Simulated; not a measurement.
**CH₇ClOSi₂: trial inputs and their diagnosis**

Aim: try 3 inputs for CH₇ClOSi₂ as typed, read how each ends, and find what has to change.

Computed with an electronic-structure code, Gaussian basis. Level: the settings change from run to run.

## 1. The geometry

The structure was relaxed beforehand with PBE0-D4 in a triple-zeta def2 set.

SMILES `C[SiH2][SiH](O)Cl`, 12 atoms, charge 0, spin multiplicity 1.

Atoms are counted from 1 here; the program's logs count them from 0.

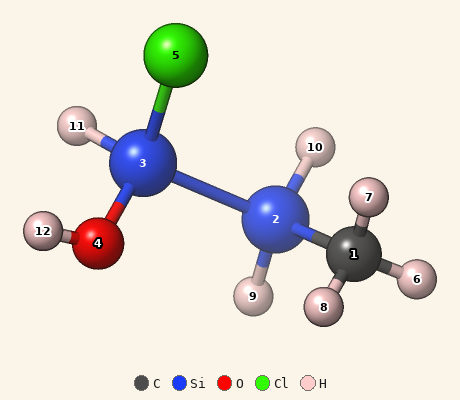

The structure; carbon dark grey, silicon blue, oxygen red, chlorine green, hydrogen pink; atoms are numbered from 1 in the order of the file.

## 2. Input 1

in.yaml reads:

```yaml
crystal:
  periodic: [false, false, false]
  atoms:
    - {symbol: C, position_ang: [-1.507197, -0.729666, -0.901672]}
    - {symbol: Si, position_ang: [-0.239907, -1.041094, 0.397413]}
    - {symbol: Si, position_ang: [1.149696, 0.824476, 0.661661]}
    - {symbol: O, position_ang: [1.810777, 1.273538, -0.725791]}
    - {symbol: Cl, position_ang: [-0.088077, 2.380285, 1.257820]}
    - {symbol: H, position_ang: [-2.182914, -1.621822, -0.968695]}
    - {symbol: H, position_ang: [-2.165327, 0.090552, -0.577994]}
    - {symbol: H, position_ang: [-1.101527, -0.466475, -1.803710]}
    - {symbol: H, position_ang: [0.707448, -2.161550, 0.050218]}
    - {symbol: H, position_ang: [-0.690209, -1.482374, 1.751554]}
    - {symbol: H, position_ang: [2.168956, 0.813401, 1.731830]}
    - {symbol: H, position_ang: [2.357113, 2.066707, -0.841205]}
basis:
  gaussian: {orbitals: def2-SVP}
magnetization: {spin_polarized: true, initial_magnetization: 8}
hamiltonian: {xc: {name: wB97X}}
output: {forces: true}
```

The run is started by

```sh
$ dft run in.yaml --threads 4 --pin off --events-out ev --progress --plain --max-ram 10444MiB
```

The log of the run (excerpt; [...] marks lines left out):

```text
Functional definition: wB97X
  name "wB97X"
  cite "Chai & Head-Gordon, J. Chem. Phys. 128, 084106 (2008) doi:10.1063/1.2834918"
  cite "Becke, J. Chem. Phys. 107, 8554 (1997) doi:10.1063/1.475007"
[...]
  # The coefficients of nought are those of the uniform gas.
[...]
      + exact_x_lr(omega)
[...]
      + integral(e_c_pw_opposite_spin*poly(b97_u_opposite, 1, cos1, cos2, cos3, cos4))
1128 factors; integrals over basis functions are off by at most 1.1e-3 eV
368 factors; integrals over basis functions are off by at most 6.6e-6 eV
[...]
mean field -31434.87561398 eV, -1155.2103714897 hartree, gradient 1.2e-5 eV, S^2 20.018263; 6 other end points of the search recorded, 0 dependent functions left out
[...]
reference -31434.87559795 eV, -1155.2103709008 hartree; 37, 29 occupied and 80, 88 virtual orbitals, 1128 factors
Total energy: -31434.87559795 eV, -1155.2103709008 hartree
Atom 0 at    -1.507197    -0.729666    -0.901672 Å, force    -2.857789    -1.974092     2.321076 eV/Å
Atom 1 at    -0.239907    -1.041094     0.397413 Å, force    -2.039744     2.124761    -0.522992 eV/Å
Atom 2 at     1.149696     0.824476     0.661661 Å, force    -0.657772    -5.467931     3.143427 eV/Å
Atom 3 at     1.810777     1.273538    -0.725791 Å, force    -0.253549    -3.135484    -5.364464 eV/Å
Atom 4 at    -0.088077     2.380285     1.257820 Å, force    -2.487317     4.543450     1.633539 eV/Å
Atom 5 at    -2.182914    -1.621822    -0.968695 Å, force     0.227702     0.239209    -0.460809 eV/Å
Atom 6 at    -2.165327     0.090552    -0.577994 Å, force     0.088900     0.416092     0.209716 eV/Å
Atom 7 at    -1.101527    -0.466475    -1.803710 Å, force     1.224422     0.614629    -2.902374 eV/Å
Atom 8 at     0.707448    -2.161550     0.050218 Å, force     1.157155    -2.524102     0.153788 eV/Å
Atom 9 at    -0.690209    -1.482374     1.751554 Å, force    -0.432505    -2.057325     0.820091 eV/Å
Atom 10 at     2.168956     0.813401     1.731830 Å, force     2.142424     1.312640     1.663227 eV/Å
Atom 11 at     2.357113     2.066707    -0.841205 Å, force     3.888074     5.908153    -0.694226 eV/Å
Dipole moment:    -0.757654    -0.244471     0.328770 e Å
```

It took 25 s on 4 threads of Arm Neoverse V2, shared host.

What is wrong: It ended without an error, which proves nothing about the input. The spin is set far too high for this molecule. Its coordinates are also moved off the relaxed structure. It asks for 8 unpaired electrons; the ground state has 0. Its energy belongs to an excited spin state, not the ground state. Cure: set initial_magnetization back to that of the ground state.

## 3. Input 2

in.yaml reads:

```yaml
crystal:
  periodic: [false, false, false]
  atoms:
    - {symbol: C, position_ang: [-2.874135, -1.391446, -1.640946]}
    - {symbol: Si, position_ang: [-0.345991, -1.996261, 0.759895]}
    - {symbol: Si, position_ang: [2.094012, 1.640503, 1.315106]}
    - {symbol: O, position_ang: [3.363871, 2.330687, -1.431616]}
    - {symbol: Cl, position_ang: [-0.282225, 4.543689, 2.452064]}
    - {symbol: H, position_ang: [-4.061017, -3.060738, -1.892889]}
    - {symbol: H, position_ang: [-4.073001, 0.177856, -1.042771]}
    - {symbol: H, position_ang: [-2.035571, -0.904652, -3.462149]}
    - {symbol: H, position_ang: [1.335134, -4.111224, -0.032786]}
    - {symbol: H, position_ang: [-1.449299, -2.657287, 3.263714]}
    - {symbol: H, position_ang: [4.060353, 1.520128, 3.319646]}
    - {symbol: H, position_ang: [4.413567, 3.804429, -1.543205]}
basis:
  gaussian: {orbitals: def2-mTZVP, fitting: {mean_field: cc-pVTZ-jkfit}, final_grid: {core_spheres: 20, valence_spheres: 16, degree: 47}}
hamiltonian: {xc: {name: revPBE}}
```

Launched as before.

The log of the run (excerpt; [...] marks lines left out):

```text
Functional definition: revPBE
  name "revPBE"
  cite "Zhang & Yang, Phys. Rev. Lett. 80, 890 (1998) doi:10.1103/PhysRevLett.80.890"
  cite "Perdew, Burke & Ernzerhof, Phys. Rev. Lett. 77, 3865 (1996) doi:10.1103/PhysRevLett.77.3865"
[...]
731 factors; integrals over basis functions are off by at most 3.1e-1 eV
[...]
mean field -31438.96272982 eV, -1155.3605702265 hartree, gradient 2.8e-6 eV, S^2 0.000000; 9 other end points of the search recorded, 0 dependent functions left out
reference -31438.96283329 eV, -1155.3605740288 hartree; 33, 33 occupied and 97, 97 virtual orbitals, 731 factors
Total energy: -31438.96283329 eV, -1155.3605740288 hartree
```

Run time: 13 s. Hardware: 4 threads of Arm Neoverse V2, shared host.

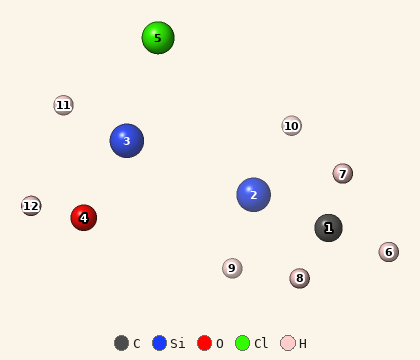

The geometry of this input.

Diagnosis: The run converged, but a converged run isn't a right one. The coordinates are in bohr but typed as ångström. The shortest distance is 1.81 Å (O4–H12), against 0.96 Å in the relaxed molecule. Its energy is no property of the relaxed molecule. Cure: take the coordinates from the file in ångström.

## 4. Input 3

in.yaml reads:

```yaml
crystal:
  periodic: [false, false, false]
  atoms:
    - {symbol: C, position_ang: [-1.592173, -0.794578, -0.824129]}
    - {symbol: Si, position_ang: [-0.244161, -1.006944, 0.392839]}
    - {symbol: Si, position_ang: [1.134383, 0.797523, 0.782753]}
    - {symbol: O, position_ang: [1.676926, 1.156375, -0.668203]}
    - {symbol: Cl, position_ang: [-0.144635, 2.296320, 1.392746]}
    - {symbol: H, position_ang: [-2.210481, -1.538882, -1.032453]}
    - {symbol: H, position_ang: [-2.232840, -0.012101, -0.718946]}
    - {symbol: H, position_ang: [-0.960762, -0.682559, -1.745367]}
    - {symbol: H, position_ang: [0.833823, -2.306131, 0.026303]}
    - {symbol: H, position_ang: [-0.676940, -1.407890, 1.687595]}
    - {symbol: H, position_ang: [2.076680, 0.855053, 1.783799]}
    - {symbol: D, position_ang: [2.291063, 2.072259, -0.906864]}
basis:
  gaussian: {orbitals: STO-3G, fitting: {mean_field: def2-universal-jkfit}}
hamiltonian: {xc: {name: PBE0-DH}}
scf: {lower_state_search: light}
```

Launched as before.

The log of the run:

```text
Error: YAML parse error: error: line 15 column 16: `D` is not an element symbol (H … Og, case-exact)
  --> <input>:15:16
   |
13 |     - {symbol: H, position_ang: [-0.676940, -1.407890, 1.687595]}
14 |     - {symbol: H, position_ang: [2.076680, 0.855053, 1.783799]}
15 |     - {symbol: D, position_ang: [2.291063, 2.072259, -0.906864]}
   |                ^ `D` is not an element symbol (H … Og, case-exact)
16 | basis:
17 |   gaussian: {orbitals: STO-3G, fitting: {mean_field: def2-universal-jkfit}}
   |
```

Run time: 0.05 s. Hardware: 4 threads of Arm Neoverse V2, shared host.

What is wrong: Refused before any calculation. An element symbol is wrong. Its coordinates are also moved off the relaxed structure. To mend it, correct the symbol.

## 5. How the tries ended

```csv
input,level,ended,cause,time
1,wB97X/def2-SVP,converged,the spin is set far too high for this molecule,25 s
2,revPBE/def2-mTZVP,converged,the coordinates are in bohr but typed as ångström,13 s
3,PBE0-DH/STO-3G,refused,an element symbol is wrong,0.05 s
```

In words: 2 converged, 1 refused. A refusal costs next to no computing time. The dangerous case is the input that converges on a wrong geometry, charge, spin, basis or grid: often only a look at the input shows it.
